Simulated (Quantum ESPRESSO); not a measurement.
# Energy along a hop: V_H in AlH₃

An H vacancy in AlH₃ (R3̄c), in a supercell of 64 atoms with charge +1. A path for an H atom between two relaxed sites was found by the nudged elastic band method with three images, the highest of which climbs to the saddle (PBEsol, Quantum ESPRESSO). Points are images; the line only guides the eye.

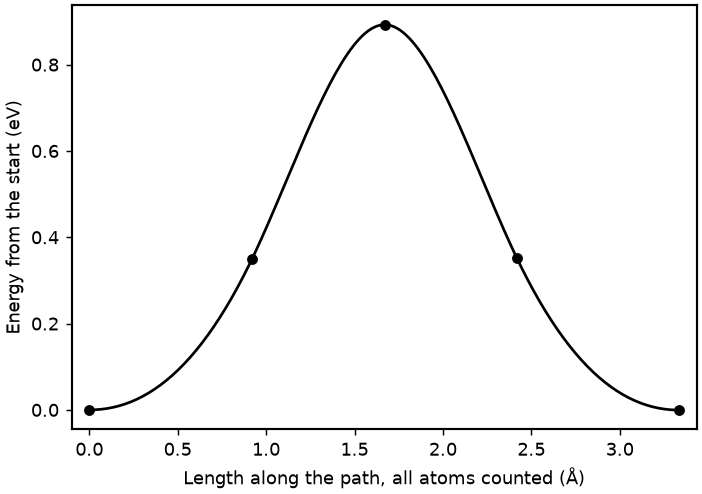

The barrier is 0.89 eV, the same both ways to within 0.01 eV. With an assumed attempt frequency of 10¹³ per second, that means about 2.4 × 10⁷ hops per second at 800 K. No image-charge correction is applied; it largely cancels along a path at fixed charge. Whether AlH₃ takes this structure at room conditions isn't tested here.

Unless a measurement is named, the values are calculated.

Measured cost: 5.4 min on 4 MPI ranks of Arm Neoverse V1, shared host (Quantum ESPRESSO's neb.x, nudged elastic band, PBEsol, Al16H47, 63 atoms, charge +1, cutoff 544.2 eV).

[This study's Quantum ESPRESSO runs used version 7.5.]
